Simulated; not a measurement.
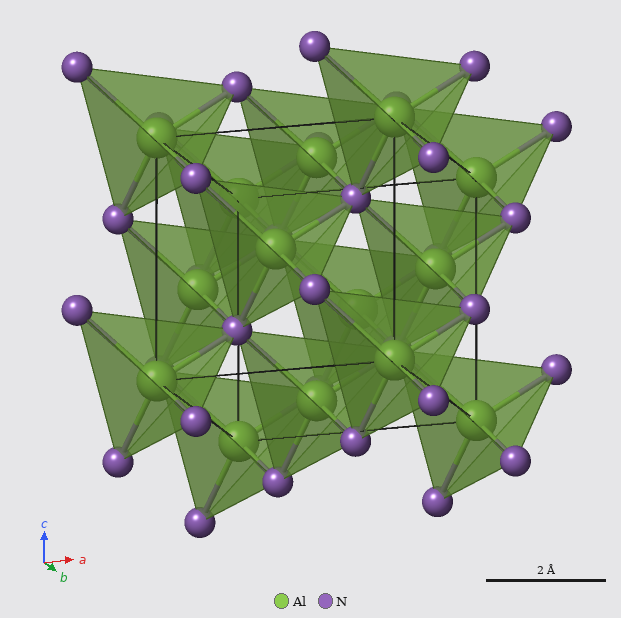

An orthographic polyhedral view of the structure, from a general direction. The edges of the conventional unit cell are marked. A few atoms beyond the faces are included. Cell: a = 4.227 Å, b = 4.227 Å, c = 4.227 Å, α = 90.00°, β = 90.00°, γ = 90.00°.

Describe the arrangement of the atoms.

Its composition is AlN. The symmetry is that of F-43m (No. 216), on a face-centred cubic lattice. In terms of structure types, this is zinc blende (sphalerite type). Counting shared atoms by their share gives 4 Al, 4 N, or 8 atoms. The polyhedra are AlN4 tetrahedra; they share corners. Al is linked to four N in a tetrahedral arrangement at about 1.8 Å. The coordination shell of N holds four Al in a tetrahedral arrangement at about 1.8 Å. The bonds build a three-dimensional framework.

Starting structure: a structure listed in the Materials Project. It was relaxed with DFT PBE, scalar-relativistic, plane waves, PAW under a constraint or pressure on the cell, so some stress remains.

At this level of theory the cell isn't at rest (compressed, at 30 GPa), so its distances can differ from those at equilibrium, the more so the softer the solid.

Cost: the PBE cell relaxation behind this (2 atoms in its input) took 7.2 s of wall time on one thread of Arm Neoverse V2, with a peak memory of 0.26 GiB. The command was `dft run input.yaml --threads 1 --pin off --max-ram 3072MiB --backend cpu --events-out ev --progress --plain --runs-dir out`. The host was shared with other jobs. The program was a development build.
